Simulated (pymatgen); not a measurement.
# X-ray and neutron powder patterns of Ca₄Sb₂O

Ca₄Sb₂O, tetragonal, space group I4/mmm (No. 139); a = 4.677 Å and c = 16.342 Å. Both patterns were computed from this one structure by kinematic theory, for X-rays of 0.4138 Å and neutrons of 2.52 Å (nuclear scattering alone). The axis d doesn’t depend on the wavelength, so lines of the same planes stand at the same place.

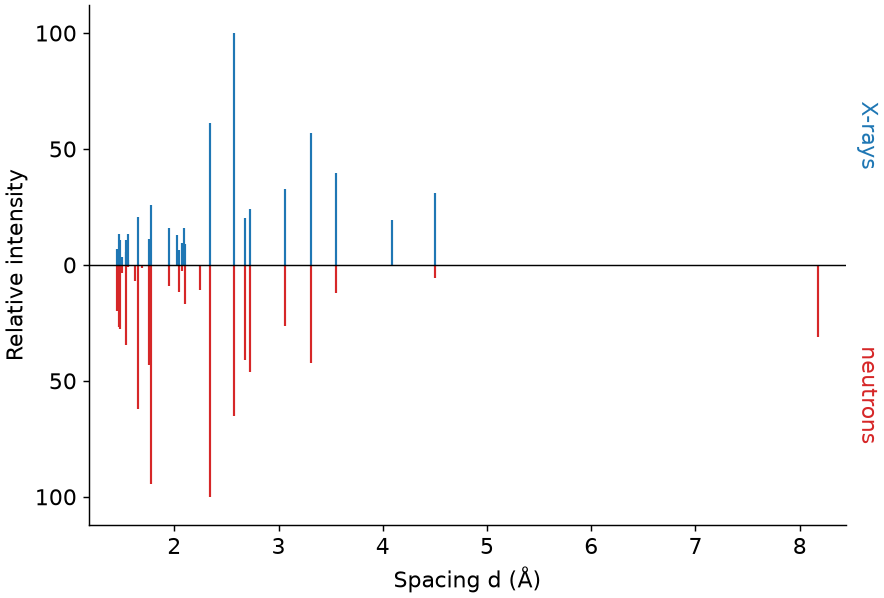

In the range that both cover, (114) (d = 2.571 Å) is the strongest line with X-rays and (200) (d = 2.338 Å) with neutrons. (206) goes from 26 % with X-rays to 94 % with neutrons. (114) goes from 100 % with X-rays to 65 % with neutrons. X-rays scatter from electrons, so Sb with 51 of them outweighs O with 8, and the atoms' scattering falls off towards small d. Neutrons scatter from nuclei, without such a fall-off, and with scattering lengths that have nothing to do with the number of electrons: 5.6 fm for Sb, 4.7 fm for Ca and 5.8 fm for O. The X-ray pattern was computed with B factors of 0.8 to 1.1 Å², the neutron pattern with B factors of 0.3 to 0.6 Å². Both patterns are scaled to their strongest line in the range shown, and some weak lines are left out.

Run times and hardware (pymatgen, Ca4Sb2O), all on 1 thread of Arm Neoverse V2, shared host:

| run | wall time |
| --- | --- |
| X-ray powder pattern | 1.3 s |
| neutron powder pattern | 1.3 s |
